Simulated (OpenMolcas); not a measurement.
# H3NO (hydroxylamine): B97-2/def2-TZVP

What is the vertical electron affinity of H3NO (hydroxylamine) at B97-2/def2-TZVP? 

Program for the calculation: OpenMolcas 26.06.

**1. The structure to begin with**

H3NO: 5 atoms, total charge 0, spin state singlet. SMILES: `NO`. The coordinates come from a PBE0-D4/def2-TZVP relaxation. This is one conformer, not always the lowest.

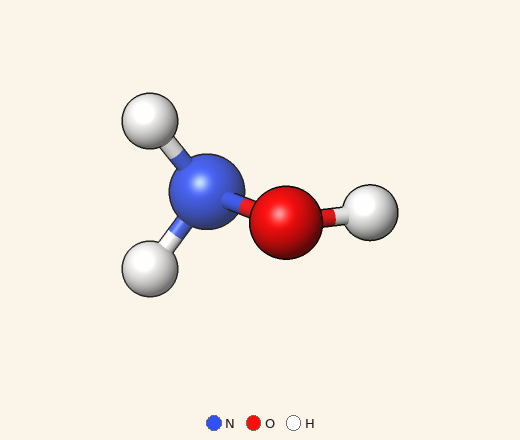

Viewed from a chosen angle; nitrogen blue, oxygen red, hydrogen white.

**2. Energy and gradient at B97-2/def2-TZVP**

Input file mol.xyz:

```xyz
5

N     -0.165120    -0.361290    -0.321170
O      0.364460     0.666040     0.508060
H     -0.162690    -1.190020     0.266770
H     -1.141650    -0.109840    -0.446210
H      1.105010     0.995100    -0.007440
```

Input file job.input:

```
* H3NO Kohn-Sham DFT
>>> EXPORT MOLCAS_PRINT=2

&gateway
 baslib=$CurrDir
 coord=mol.xyz
 basis=def2-TZVP
 group=NoSym

&seward
 gridinput
 Grid=SG1Grid
 End of Grid

&scf
 ksdft=HYB_GGA_XC_B97_2
 prorbitals=1 1

&alaska
```

The basis set def2-TZVP is read from a file made from the Basis Set Exchange's data (not shown).

Run with:

```sh
$ export MOLCAS_MEM=1860
$ pymolcas job.input > job.log
```

Output:

```text
--- Start Module: gateway ---

                                              &GATEWAY

                       available to each process: 1.9 GB of memory, 1 thread

 Basis Set     1 Label: N.DEF2-TZVP
 Basis set is read from library:.
 basistype.tbl is not found

 Basis Set     2 Label: O.DEF2-TZVP
 Basis set is read from library:.
 basistype.tbl is not found

 Basis Set     3 Label: H.DEF2-TZVP
 Basis set is read from library:.
 basistype.tbl is not found

++    Symmetry information:
      ---------------------

                    Character Table for C1

                             E
                    a        1  x, y, xy, Rz, z, xz, Ry, yz, Rx, I
--

++    Basis set information:
      ----------------------

      Basis set label: N.DEF2-TZVP.........

      Electronic valence basis set:
      ------------------
      Associated Effective Charge   7.000000 au
      Associated Actual Charge      7.000000 au
      Nuclear Model: Point charge

      Shell  nPrim  nBasis  Cartesian Spherical Contaminant
         s      11       5        X
         p       6       3        X
         d       2       2                 X
         f       1       1                 X

      Basis set label: O.DEF2-TZVP.........

      Electronic valence basis set:
      ------------------
      Associated Effective Charge   8.000000 au
      Associated Actual Charge      8.000000 au
      Nuclear Model: Point charge

      Shell  nPrim  nBasis  Cartesian Spherical Contaminant
         s      11       5        X
         p       6       3        X
         d       2       2                 X
         f       1       1                 X

      Basis set label: H.DEF2-TZVP.........

      Electronic valence basis set:
      ------------------
      Associated Effective Charge   1.000000 au
      Associated Actual Charge      1.000000 au
      Nuclear Model: Point charge

      Shell  nPrim  nBasis  Cartesian Spherical Contaminant
         s       5       3        X
         p       1       1        X
--

++    Molecular structure info:
      -------------------------

                    ************************************************
                    **** Cartesian Coordinates / bohr, angstrom ****
                    ************************************************

     Center  Label                x              y              z                     x              y              z
        1      N1              -0.312032      -0.682739      -0.606923             -0.165120      -0.361290      -0.321170
        2      O2               0.688730       1.258633       0.960094              0.364460       0.666040       0.508060
        3      H3              -0.307440      -2.248812       0.504122             -0.162690      -1.190020       0.266770
        4      H4              -2.157406      -0.207568      -0.843215             -1.141650      -0.109840      -0.446210
        5      H5               2.088166       1.880466      -0.014060              1.105010       0.995100      -0.007440

                    ***************************************
                    *    InterNuclear Distances / bohr    *
                    ***************************************

               1 N1            2 O2            3 H3            4 H4            5 H5
    1 N1       0.000000
    2 O2       2.688121        0.000000
    3 H3       1.920163        3.674566        0.000000
    4 H4       1.920163        3.674528        3.066655        0.000000
    5 H5       3.561244        1.814959        4.801914        4.803360        0.000000

                    *******************************************
                    *    InterNuclear Distances / angstrom    *
                    *******************************************

               1 N1            2 O2            3 H3            4 H4            5 H5
    1 N1       0.000000
    2 O2       1.422492        0.000000
    3 H3       1.016107        1.944497        0.000000
    4 H4       1.016107        1.944476        1.622804        0.000000
    5 H5       1.884529        0.960435        2.541064        2.541829        0.000000

                    **************************************
                    *    Valence Bond Angles / degree    *
                    **************************************
                          Atom centers                 Phi
                      2 O2       1 N1       3 H3       104.53
                      2 O2       1 N1       4 H4       104.53
                      3 H3       1 N1       4 H4       105.98
                      1 N1       2 O2       5 H5       102.80

           ***************************************************************
           *              Valence Dihedral Angles / degree               *
           ***************************************************************
                    Atom centers                       Phi1     Phi2     Theta
           3 H3       1 N1       2 O2       5 H5        104.53   102.80   124.35
           4 H4       1 N1       2 O2       5 H5        104.53   102.80  -124.50
--

            Nuclear Potential Energy             39.59366638 au

--- Stop Module: gateway /rc=_RC_ALL_IS_WELL_ ---

--- Start Module: seward ---

                                              &SEWARD

                       available to each process: 1.9 GB of memory, 1 thread

               SEWARD will generate:
                  Multipole Moment integrals up to order  2
                  Kinetic Energy integrals
                  Nuclear Attraction integrals (point charge)
                  One-Electron Hamiltonian integrals
                  Velocity integrals
                  Orbital angular momentum around (  0.1898   0.3026   0.1969 )
                  Velocity quadrupole around (  0.1898   0.3026   0.1969 )
                  Two-Electron Repulsion integrals

                   Integrals are discarded if absolute value <: 1.00E-14
                   Integral cutoff threshold is set to       <: 1.00E-16

            Nuclear Potential Energy             39.59366638 au

      Basis set specifications :
      Symmetry species         a
      Basis functions           80

--- Stop Module: seward /rc=_RC_ALL_IS_WELL_ ---
--- Module seward spent 1 second ---

--- Start Module: scf ---

                                                &SCF

                       available to each process: 1.9 GB of memory, 1 thread

 ###############################################################################
 ###     Minimized-density-differences option turned off!                    ###
 ###############################################################################
++    Input section:
      --------------

      Header of the integral files:

      Cartesian coordinates in angstrom:
      -----------------------------------------------------
      No.  Label        X            Y            Z
      -----------------------------------------------------
       1   N1        -0.16512000  -0.36129000  -0.32117000
       2   O2         0.36446000   0.66604000   0.50806000
       3   H3        -0.16269000  -1.19002000   0.26677000
       4   H4        -1.14165000  -0.10984000  -0.44621000
       5   H5         1.10501000   0.99510000  -0.00744000
      -----------------------------------------------------
      Nuclear repulsion energy =   39.59366638
--

++    Orbital specifications:
      -----------------------

      Symmetry species               1
                                     a
      Frozen orbitals                0
      Occupied orbitals              9
      Secondary orbitals            71
      Deleted orbitals               0
      Total number of orbitals      80
      Number of basis functions     80
--

      Molecular charge                           0.000

      Numerical integration parameters
      --------------------------------
      Radial quadrature type:                         MHL
      Size of radial grid:                            50
      Lebedev angular grid:                           23
      Angular grid pruned with the crowding factor:  1.00E+00
                                 and fading factor:  5.00E+00
      Screening threshold for integral computation:   1.00E-11
      Radial quadrature accuracy:                     1.00E-25
      Maximum batch size:                             128
      AO values are stored on disk
      The same grid will be used for all iterations.

      DFT functional specifications
      -----------------------------
      Using Libxc version: 6.2.2
      Please cite the following reference:
      S. Lehtola, C. Steigemann, M. J.T. Oliveira, and M. A.L. Marques.,  SoftwareX 7, 1–5 (2018) doi:10.1016/j.softx.2017.11.002

      * Becke 97-2

++    Optimization specifications:
      ----------------------------

      SCF Algorithm: Conventional
      D(i)-D(i-1) density differences are used
      Number of density matrices in core                 5
      Maximum number of NDDO SCF iterations            400
      Maximum number of HF SCF iterations              400
      Threshold for SCF energy change             1.00E-09
      Threshold for density matrix                1.00E-04
      Threshold for Fock matrix                   1.50E-04
      Threshold for linear dependence             1.00E-09
      Threshold at which DIIS is turned on        1.50E-01
      Maximum depth in the DIIS procedure                5
      Maximum depth in the BFGS Hessian update          30
      Threshold at which QNR/C2DIIS is turned on  7.50E-02
      Threshold for Norm(delta) (QNR/C2DIIS)      1.00E-03
      All orbitals punched on: SCFORB
--

      Input vectors read from INPORB
      Orbital file label: *Guess orbitals

++ Convergence information
                                   [...]      iterations: Energy and convergence statistics

Iter     Tot. [...]      One-elec.       Two-elec.     Energy      Max Dij or  Max Fij      DNorm      TNorm      AccCon     Time
         Energy          Energy          Energy        Change      Delta Norm                                                in Sec.
   1  -131.446030048  -270.701163143    99.661466711   0.00E+00    3.00E-01*   1.16E-01*    3.82E+00   1.05E+02   None         0.
   2  -131.707379245  -271.805786095   100.504740466  -2.61E-01*   9.04E-02*   3.38E-02*    1.24E+00   1.06E+02   EDIIS        0.
   3  -131.716661891  -271.477935211   100.167606935  -9.28E-03*   3.86E-02*   1.77E-02*    4.74E-01   1.05E+02   c2DIIS       0.
   4  -131.724505037  -271.542533438   100.224362017  -7.84E-03*   8.02E-02*   2.36E-02*    1.54E-01   1.06E+02   QNRc2DIIS    0.
   5  -131.717635585  -271.701719731   100.390417762   6.87E-03*   5.01E-02*   4.05E-02*    2.26E-01   1.06E+02   QNRc2DIIS    0.
   6  -131.728245371  -271.564348829   100.242437074  -1.06E-02*   1.69E-03*   7.95E-04*    1.42E-01   1.06E+02   QNRc2DIIS    0.
   7  -131.728253529  -271.597543124   100.275623211  -8.16E-06*   6.75E-04    3.31E-04*    5.52E-03   1.06E+02   QNRc2DIIS    0.
   8  -131.728254578  -271.587369430   100.265448468  -1.05E-06*   1.87E-04    4.46E-05     2.76E-03   1.06E+02   QNRc2DIIS    0.
   9  -131.728254605  -271.587990548   100.266069559  -2.70E-08*   7.29E-05    1.95E-05     7.84E-04   1.06E+02   QNRc2DIIS    0.
  10  -131.728254614  -271.588082808   100.266161810  -9.41E-09*   4.24E-06    1.30E-06     3.23E-04   1.06E+02   QNRc2DIIS    0.
  11  -131.728254614  -271.588072440   100.266151442  -2.77E-11    1.34E-06    6.04E-07     1.79E-05   1.06E+02   QNRc2DIIS    0.

       Convergence after  11 Iterations
--

 *****************************************************************************************************************************
 *                                             SCF/KS-DFT Program, Final results                                             *
 *                                                       Final Results                                                       *
 *****************************************************************************************************************************

::    Total KS-DFT energy                            -131.7282546141
      One-electron energy                            -271.5880724402
      Two-electron energy                             100.2661514418
      Nuclear repulsion energy                         39.5936663842
      Kinetic energy (interpolated)                   131.2533666393
      Virial theorem                                    1.0036181013
      Total spin, S(S+1)                                0.0000000000
      Total spin, S                                     0.0000000000
      Max non-diagonal density matrix element           0.0000007324
      Max non-diagonal Fock matrix element              0.0000001682

      All orbitals with orbital energies smaller than  E(LUMO)+0.5 are printed

++    Molecular orbitals:
      -------------------

      Title: RKS-DFT orbitals

      Molecular orbitals for symmetry species 1: a

          Orbital            1         2         3         4         5         6         7         8         9        10
          Energy          -19.1638  -14.3655   -1.0722   -0.8126   -0.5071   -0.5055   -0.4446   -0.2977   -0.2634    0.0455
          Occ. No.          2.0000    2.0000    2.0000    2.0000    2.0000    2.0000    2.0000    2.0000    2.0000    0.0000

          Orbital           11        12        13        14        15        16        17        18        19        20
          Energy            0.0580    0.1127    0.1416    0.3396    0.3419    0.3614    0.4139    0.4420    0.4799    0.4832
          Occ. No.          0.0000    0.0000    0.0000    0.0000    0.0000    0.0000    0.0000    0.0000    0.0000    0.0000

          Orbital           21
          Energy            0.5122
          Occ. No.          0.0000

--

++    Molecular charges:
      ------------------

      Mulliken charges per centre and basis function type
      ---------------------------------------------------

                N1      O2      H3      H4      H5
      1s       3.5870  3.8278  0.7346  0.7346  0.6262
      2px      1.2742  1.5168  0.0082  0.0180  0.0180
      2pz      1.4617  1.5474  0.0123  0.0104  0.0141
      2py      0.9840  1.4822  0.0140  0.0061  0.0140
      3d2+     0.0203  0.0065  0.0000  0.0000  0.0000
      3d1+     0.0074  0.0094  0.0000  0.0000  0.0000
      3d0      0.0112  0.0053  0.0000  0.0000  0.0000
      3d1-     0.0200  0.0112  0.0000  0.0000  0.0000
      3d2-     0.0070  0.0040  0.0000  0.0000  0.0000
      4f3+     0.0004  0.0003  0.0000  0.0000  0.0000
      4f2+     0.0009  0.0005  0.0000  0.0000  0.0000
      4f1+     0.0005  0.0001  0.0000  0.0000  0.0000
      4f0      0.0005  0.0002  0.0000  0.0000  0.0000
      4f1-     0.0007  0.0003  0.0000  0.0000  0.0000
      4f2-     0.0007  0.0005  0.0000  0.0000  0.0000
      4f3-     0.0006  0.0003  0.0000  0.0000  0.0000
      Total    7.3769  8.4128  0.7691  0.7690  0.6722

      N-E     -0.3769 -0.4128  0.2309  0.2310  0.3278

      Total electronic charge=   18.000000

      Total            charge=   -0.000000
--

++    Molecular properties:
      ---------------------

      Charge (e):
                      =   -0.0000
      Dipole Moment (debye):
      Origin of the operator (angstrom)=    0.1004    0.1601    0.1042
                   X= -2.7094E-01               Y= -4.2243E-01               Z= -2.6339E-01           Total=  5.6677E-01
      Quadrupole Moment (debye*angstrom):
      Origin of the operator (angstrom)=    0.1004    0.1601    0.1042
                  XX= -9.4301E+00              XY=  1.9983E+00              XZ=  2.0789E-01              YY= -1.0981E+01
                  YZ= -1.9696E+00              ZZ= -1.4759E+01
      In traceless form (debye*angstrom)
                  XX=  3.4403E+00              XY=  2.9975E+00              XZ=  3.1183E-01              YY=  1.1135E+00
                  YZ= -2.9544E+00              ZZ= -4.5538E+00
--

--- Stop Module: scf /rc=_RC_ALL_IS_WELL_ ---
--- Module scf spent 3 seconds ---

--- Start Module: alaska ---

                                              &ALASKA

                       available to each process: 1.9 GB of memory, 1 thread

                     Threshold for contributions to the gradient: 1.000E-07

                    ********************************************
                    * Symmetry Adapted Cartesian Displacements *
                    ********************************************

           Irreducible representation : a
           Basis function(s) of irrep: x, y, xy, Rz, z, xz, Ry, yz, Rx, I

 Basis Label        Type   Center Phase
   1   N1           x         1     1
   2   N1           y         1     1
   3   N1           z         1     1
   4   O2           x         2     1
   5   O2           y         2     1
   6   O2           z         2     1
   7   H3           x         3     1
   8   H3           y         3     1
   9   H3           z         3     1
  10   H4           x         4     1
  11   H4           y         4     1
  12   H4           z         4     1
  13   H5           x         5     1
  14   H5           y         5     1
  15   H5           z         5     1

                     No automatic utilization of translational and rotational invariance of the energy is employed.

 DFT contribution computed for a moving grid.

 Conventional ERI gradients!

 **************************************************
 *              Molecular gradients               *
 **************************************************

  Irreducible representation: a
 ------------------------------------------------------------------------------------------
                              X                       Y                       Z
 ------------------------------------------------------------------------------------------
  N1                1.95287730196725E-03    2.26736487429680E-03    7.32061779747717E-04
  O2               -2.36872448274444E-03   -2.08865560644078E-03    8.11180528526023E-05
  H3                2.67772090117635E-04   -1.59012899770561E-03    9.20919554650235E-04
  H4               -1.69953205354156E-03    5.60536911826448E-04   -5.08639015857959E-04
  H5                1.84760714420618E-03    8.50882818044685E-04   -1.22546037138549E-03
 ------------------------------------------------------------------------------------------

--- Stop Module: alaska /rc=_RC_ALL_IS_WELL_ ---
--- Module alaska spent 1 second ---

.##################.
.# Happy landing! #.
.##################.

    Timing: Wall=6.63 User=5.62 System=1.00
```

Wall time 6.9 s (1 thread of Arm Neoverse V1, shared host); peak memory 0.45 GiB.

(Part 1 of 2 ends here.)
